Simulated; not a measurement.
## Single-point calculation, with input and output: LaIrSi₃

System: LaIrSi₃ (I4mm, 5 atoms in the cell).
Method: DFT, PBEsol, dispersion d4, plane waves, PAW, no spin polarisation.

The structure derives from an entry of the Crystallography Open Database. Figures and captions count atoms from 1; the log counts them from 0 in places.

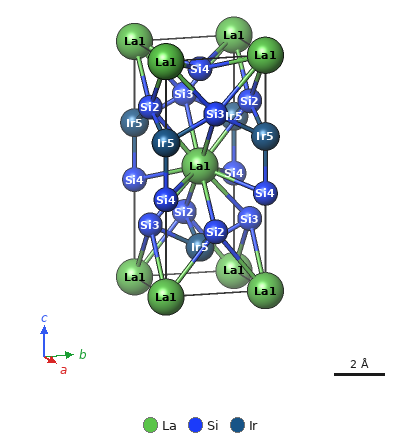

Fig. 1: The structure as given in the input (ball-and-stick view of the cell 2 times as large as that of the calculation, set on its symmetry axes, seen slightly off an axis; atoms are numbered from 1 in the order of the input). An atom can appear more than once, as a periodic image.

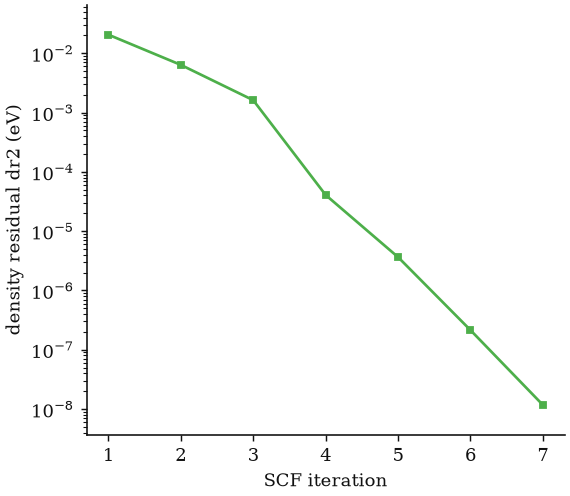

Fig. 2: Convergence of the self-consistent field: density residual dr2 against the SCF iteration. The residual falls at every step.

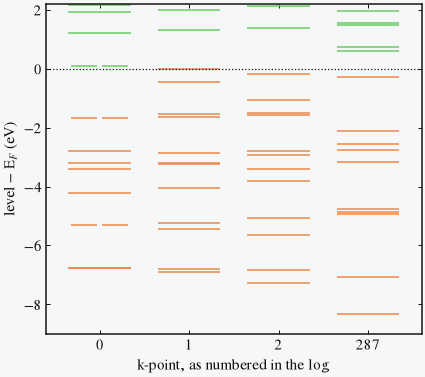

Fig. 3: Kohn–Sham levels near the Fermi level (dotted) at the few k-points that the log prints; levels within 0.02 eV of each other stand side by side. The system is metallic on the full mesh.

The input that produced these results follows, with the program's output.

## The input
```yaml
crystal:
  lattice:
    - [-2.1276832383, 2.1276832383, 4.9044709826]
    - [2.1276832383, -2.1276832383, 4.9044709826]
    - [2.1276832383, 2.1276832383, -4.9044709826]
  atoms:
    - { symbol: La, position: [-0.0011729607, -0.0011729607, 0.0] }
    - { symbol: Si, position: [0.7623921097, 0.2623921097, 0.5] }
    - { symbol: Si, position: [0.2623921097, 0.7623921097, 0.5] }
    - { symbol: Si, position: [0.4122147311, 0.4122147311, 0.0] }
    - { symbol: Ir, position: [0.6536740101, 0.6536740101, 0.0] }
basis:
  ecutwfc: 420
kpoints:
  mp_grid: { grid: [15, 15, 15] }
hamiltonian:
  xc: pbesol
  dispersion: d4
scf:
  occupations: { method: gaussian, width: 0.05 }
output:
  forces: true
  eigenvalues: true
  stress: true
```

Run as:
```bash
dft run input.yaml --threads 8 --pin off --max-ram 14336MiB --backend cpu --events-out ev --progress --plain --runs-dir out
```

## What the program printed
```
Engine: dft, x86_64-unknown-linux-gnu
Pseudopotentials: kind: paw
Pseudopotential: La, paw, valence charge 11, recommended cutoff 420 eV (normal), La.paw
Pseudopotential: Si, paw, valence charge 4, recommended cutoff 420 eV (normal), Si.paw
Pseudopotential: Ir, paw, valence charge 17, recommended cutoff 420 eV (normal), Ir.paw
Functional definition: PBEsol
  exchange = pbesol_x
  correlation = pbesol_c
Crystal: 5 atoms, lattice volume = 88.811 Å³
Basis set: ecut = 420 eV, 1713 PW (Γ), exchange–correlation on 80×80×80 points (8 copies of the dense FFT grid, shifted against one another)
Bands: 25, of which v1, the nominal top of the filled ones, is band 20 counted from 1 (19 counted from 0)
Symmetry: 8 space group operations
Space group: I4mm (ITA 107), of the structure as read, at distance tolerance 4.5e-5 Å
k-points: 288 of 3375 (time reversal used)
Non-local potential: La, projectors of the file, l = 0: 3, l = 1: 2, l = 2: 2, l = 3: 3
Non-local potential: Si, projectors of the file, l = 0: 2, l = 1: 2, l = 2: 2
Non-local potential: Ir, projectors of the file, l = 0: 3, l = 1: 2, l = 2: 2, l = 3: 1
PAW form: soft (Blöchl's): semilocal exchange-correlation on the pseudo side does not see the compensation charge
PAW frozen core: La, regenerated for the run's functional, and the local potential with it (the file was generated under x = pbe(κ = 0.804, μ = 0.2195149727645171), c = pbe(β = 0.06672455060314922))
PAW frozen core: Si, regenerated for the run's functional, and the local potential with it (the file was generated under x = pbe(κ = 0.804, μ = 0.2195149727645171), c = pbe(β = 0.06672455060314922))
PAW frozen core: Ir, regenerated for the run's functional, and the local potential with it (the file was generated under x = pbe(κ = 0.804, μ = 0.2195149727645171), c = pbe(β = 0.06672455060314922))
PAW one-centre angular grid: La, 590 points (default); XC on 64 Gauss nodes
PAW one-centre angular grid: Si, 110 points (default); XC on 64 Gauss nodes
PAW one-centre angular grid: Ir, 590 points (default); XC on 64 Gauss nodes
Initial density: superposition of atomic densities (neutral atoms: chi_scale 0, normalization atom), corrected by the library's trained network
Initial wavefunctions: pseudopotential atomic-orbital guess
Functional: x = pbesol(κ = 0.804, μ = 0.12345679012345678), c = pbesol(β = 0.046)
SCF iter   1: F=—  HF=-19830.819133 eV  |F-HF|=—  |Δ(HF+E_count)|=         —  Δρ=4.21e-3  dr2=2.06e-2  ethr=1.77e-3  ⟨swp⟩=5.9  Hψ=33808  notcnv=0
preconditioner: auto → Kerker (q_TF=auto, 2.389 Å⁻¹)  [metal: Δε(μ)=0.002 eV  Ē_g=8.589 eV  σ=0.050 eV  W_gap=0.02  n_scr=14 (ndim 8)  ℏωp=21.6 eV  f_vac=0.000  D(μ)=1.74/eV (n_scr^D=10)]
SCF iter   2: F=—  HF=-19830.817056 eV  |F-HF|=—  |Δ(HF+E_count)|=   2.08e-3  Δρ=2.40e-3  dr2=6.38e-3  ethr=5.16e-5  ⟨swp⟩=2.8  Hψ=13971  notcnv=0  defer=224
SCF iter   3: F=—  HF=-19830.816183 eV  |F-HF|=—  |Δ(HF+E_count)|=   8.73e-4  Δρ=9.87e-4  dr2=1.62e-3  ethr=1.60e-5  ⟨swp⟩=2.0  Hψ=10349  notcnv=0  defer=224
SCF iter   4: F=—  HF=-19830.815909 eV  |F-HF|=—  |Δ(HF+E_count)|=   2.74e-4  Δρ=1.83e-4  dr2=4.08e-5  ethr=4.06e-6  ⟨swp⟩=2.0  Hψ=9710  notcnv=0  defer=224
SCF iter   5: F=—  HF=-19830.815907 eV  |F-HF|=—  |Δ(HF+E_count)|=   1.60e-6  Δρ=6.79e-5  dr2=3.65e-6  ethr=1.02e-7  ⟨swp⟩=2.0  Hψ=12147  notcnv=0  defer=224
SCF iter   6: F=—  HF=-19830.815907 eV  |F-HF|=—  |Δ(HF+E_count)|=   3.36e-7  Δρ=1.15e-5  dr2=2.14e-7  ethr=9.12e-9  ⟨swp⟩=2.5  Hψ=11672  notcnv=0  defer=224
SCF iter   7: F=-19830.815907 eV  HF=-19830.815907 eV  |F-HF|=5.99e-9  |Δ(HF+E_count)|=   3.83e-8  Δρ=2.92e-6  dr2=1.17e-8  ethr=2.50e-10  ⟨swp⟩=9.4  Hψ=33681  notcnv=0
SCF 1 converged in 7 iterations: F = -19830.815907 eV  dr2 = 1.17e-8
  greatest PAW one-centre occupation: 1.000 electrons in one spin orbital (limit 2), on the Ir atom at site 4 (counted from 0), in its partial waves of l = 0
SCF converged after 7 iterations
Free energy (F): -19830.815907 eV
Harris-Foulkes:  -19830.815907 eV  (|F-HF|=5.99e-9)
Internal energy: -19830.813679 eV  (E = F + TS)
E sigma→0 (E₀):  -19830.814793 eV
Entropy (-TS):   -0.002227 eV (-0.445 meV/atom)
Fermi energy:    13.643733 eV
--- Per-component energies (eV) ---
  E_band       = -203.334985
  E_kinetic    = 944.104144
  E_local      = -2482.519426  (includes V_loc(G=0)·N_el)
  E_nonlocal   = 249.719765
  E_hartree    = 993.605941
  E_xc         = -574.120226
  E_vxc        = -594.303031  (∫ρ·V_xc dr)
  E_paw        = -15914.515539  (= ΣΔE_a)
  E_vpaw       = -307.545012  (= ΣTr[D̂ρ^β])
  E_aug_tail   = 0.000088  (compensation charges beyond the density's cutoff)
  E_ewald      = -3046.166791
  E_disp       = -1.451111  (pairwise vdW)
  E_core_change = 0.529476  (= ΣΔE_core)
  E_smearing   = -0.002227  (= −TS)
  E_closure    = -0.000000  (closes the sum)
  Σ components = -19830.815907   (vs F -19830.815907, Δ=0.00e0)
--- Forces (eV/Å), atoms counted from 1 ---
  atom   1  La     0.00000000     0.00000000     0.00869951
  atom   2  Si     0.00000000    -0.00000000    -0.00435422
  atom   3  Si    -0.00000000     0.00000000    -0.00435422
  atom   4  Si    -0.00000000     0.00000000     0.02606486
  atom   5  Ir    -0.00000000     0.00000000    -0.02606613
  max |Σ_I F_I| component: 1.02e-5 eV/Å
--- Stress (GPa, compression-positive) ---
       -2.548756       0.000000      -0.000000
        0.000000      -2.548756      -0.000000
       -0.000000       0.000000      -2.556596
  P = ⅓ Tr σ = -2.5514 GPa (-25.514 kbar)
--- Band table (eV; the first three rows and the last of 288) ---
  k-point 0: bands = ["-78.5757", "-35.4929", "-35.4929", "-35.4749", "-18.5919", "-2.6055", "-2.3217", "-2.3217", "1.7166", "6.8629", "6.8842", "8.3443", "8.3443", "9.4193", "10.2476", "10.4468", "10.8409", "11.9543", "11.9543", "13.7404", "13.7404", "14.8487", "15.5784", "15.8169", "15.9430"]
  k-point 1: bands = ["-78.5757", "-35.4930", "-35.4930", "-35.4749", "-18.5902", "-2.6013", "-2.3485", "-2.3359", "1.8128", "6.7275", "6.8591", "8.1896", "8.4097", "9.5972", "10.4017", "10.4333", "10.7826", "11.9993", "12.0902", "13.1897", "13.6426", "14.9538", "15.6391", "15.8840", "15.9315"]
  k-point 2: bands = ["-78.5757", "-35.4933", "-35.4933", "-35.4748", "-18.5854", "-2.5910", "-2.4151", "-2.3757", "2.0832", "6.3717", "6.8114", "7.9952", "8.5761", "9.8172", "10.2518", "10.7036", "10.8331", "12.0860", "12.1403", "12.5888", "13.4723", "15.0361", "15.7635", "15.8943", "15.9042"]
  k-point 287: bands = ["-78.5757", "-35.4930", "-35.4929", "-35.4750", "-18.5881", "-2.8203", "-2.3486", "-2.3261", "2.8503", "5.3030", "6.5595", "8.6982", "8.7727", "8.8765", "10.4866", "10.8766", "11.0793", "11.5335", "13.3518", "14.2544", "14.3685", "15.1088", "15.1774", "15.6043", "15.9901"]
```

## Summary

```json
{"quantity": "outcome", "value": "converged"}
{"quantity": "space group (tolerance 0.01 Å)", "value": "I4mm (107)"}
{"quantity": "electrons treated", "value": "40"}
{"quantity": "free energy", "value": "−19830.8159 eV"}
{"quantity": "Fermi energy", "value": "13.644 eV"}
{"quantity": "gap on the k-point mesh", "value": "none (metallic)"}
{"quantity": "pressure", "value": "−2.55 GPa"}
{"quantity": "largest force (length of the vector)", "value": "0.026 eV/Å"}
{"quantity": "hardware", "value": "8 threads of Intel Xeon (Sapphire Rapids), 32 GiB of memory available, shared host"}
{"quantity": "wall time", "value": "6.2 s (CPU time 47 s)"}
{"quantity": "peak memory", "value": "0.92 GiB"}
```

Settings chosen away from the usual ones: hamiltonian.dispersion set to d4; kpoints.mp_grid.grid set to [15, 15, 15] (from [10, 10, 10]). Spin–orbit coupling is left out, which matters for Ir.
